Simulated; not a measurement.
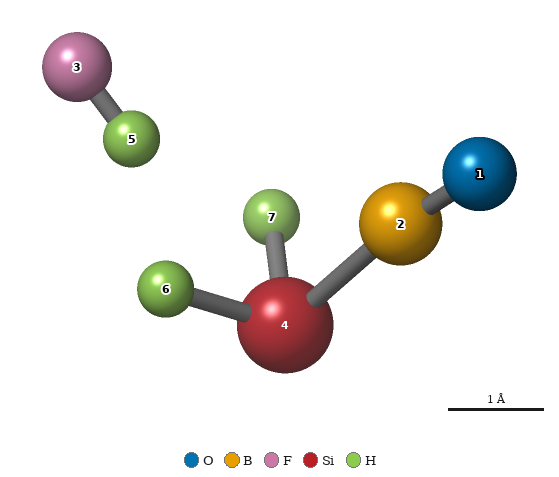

*The structure (ball-and-stick view, seen at a tilt; atoms are numbered from 1 in the order of the input).*

# Run report: BSiH3OF (charge −1), single-point calculation

The run: single-point calculation of BSiH3OF, charge −1. Method and program: RKS wB97M-V/def2-TZVPPD.

The geometry comes from this level: PBE0-D4/def2-TZVPD.

The input
```yaml
crystal:
  periodic: [false, false, false]
  atoms:
    - {symbol: O, position_ang: [2.419112, -0.361182, 1.388365]}
    - {symbol: B, position_ang: [1.295657, -0.621444, 0.991524]}
    - {symbol: F, position_ang: [-0.662300, 1.792026, -1.282606]}
    - {symbol: Si, position_ang: [-0.545521, -1.247079, 0.492501]}
    - {symbol: H, position_ang: [-0.632929, 1.036230, -0.709827]}
    - {symbol: H, position_ang: [-1.148326, 0.164904, 0.602053]}
    - {symbol: H, position_ang: [-0.265405, -1.156200, -1.007601]}
basis:
  gaussian: {orbitals: "def2-TZVPPD.json"}
total_charge: -1
hamiltonian: {xc: {name: wB97M-V}}
```

Run as:
```bash
dft run in.yaml --threads 2 --pin off --events-out ev --progress --plain --max-ram 4352MiB
```

Output
```
Functional definition: wB97M-V
  name "wB97M-V"
  cite "Mardirossian & Head-Gordon, J. Chem. Phys. 144, 214110 (2016) doi:10.1063/1.4952647"
  cite "Becke, J. Chem. Phys. 107, 8554 (1997) doi:10.1063/1.475007"
  cite "Vydrov & Van Voorhis, J. Chem. Phys. 133, 244103 (2010) doi:10.1063/1.3521275"
  # Of w^i u^j: cxij and so on, Table III.
  parameter omega = 0.3/bohr
  parameter cx = 0.15
  parameter cx01 = 1.007
  parameter cx10 = 0.259
  parameter css00 = 0.443
  parameter css04 = -1.437
  parameter css10 = -4.535
  parameter css20 = -3.390
  parameter css43 = 4.278
  parameter cos00 = 1.000
  parameter cos10 = 1.358
  parameter cos20 = 2.924
  parameter cos21 = -8.812
  parameter cos60 = -1.390
  parameter cos61 = 9.142
  parameter b = 6.0
  parameter c = 0.01
  gx(w, u) = 1 - cx + cx01*u + cx10*w
  gss(w, u) = css00 + css04*u^4 + css10*w + css20*w^2 + css43*w^4*u^3
  gos(w, u) = cos00 + cos10*w + (cos20 + cos21*u)*w^2 + (cos60 + cos61*u)*w^6
  exchange = spin_sum(e_x_unif_sr(omega)*gx(b97_w, b97_u_x)) + cx*exact_x_sr(omega) + exact_x_lr(omega)
  correlation = spin_sum(e_c_pw_mod_same_spin*gss(b97_w, b97_u_same))
      + integral(e_c_pw_mod_opposite_spin*gos(b97_w_opposite, b97_u_opposite)) + vv10(b, c)
1033 factors; their error is unknown
313 factors; integrals over basis functions are off by at most 3.3e-5 eV
mean field evaluation 1: about -13367.3047 eV, gradient 3.3e1 eV
mean field evaluation 2: about -13365.5737 eV, gradient 4.9e1 eV
mean field evaluation 4: about -13369.5651 eV, gradient 1.2e0 eV
mean field evaluation 8: about -13369.5744 eV, gradient 4.3e-2 eV
mean field evaluation 16: about -13369.5885 eV, gradient 3.4e-5 eV
mean field -13369.58846204 eV, -491.3233137473 hartree, gradient 3.5e-5 eV, S^2 0.000000; 0 other end points of the search recorded, 0 dependent functions left out
reference -13369.58853087 eV, -491.3233162770 hartree; 20, 20 occupied and 196, 196 virtual orbitals, 1033 factors
Total energy: -13369.58853087 eV, -491.3233162770 hartree
```

Results in brief

```csv
quantity,value
outcome,converged
total energy,−13369.5885 eV
SCF solution under orbital rotations,stable
hardware,"2 threads of Arm Neoverse V2, 23 GiB of memory available, shared host"
wall time,10 s (CPU time 19 s)
peak memory,0.61 GiB
```
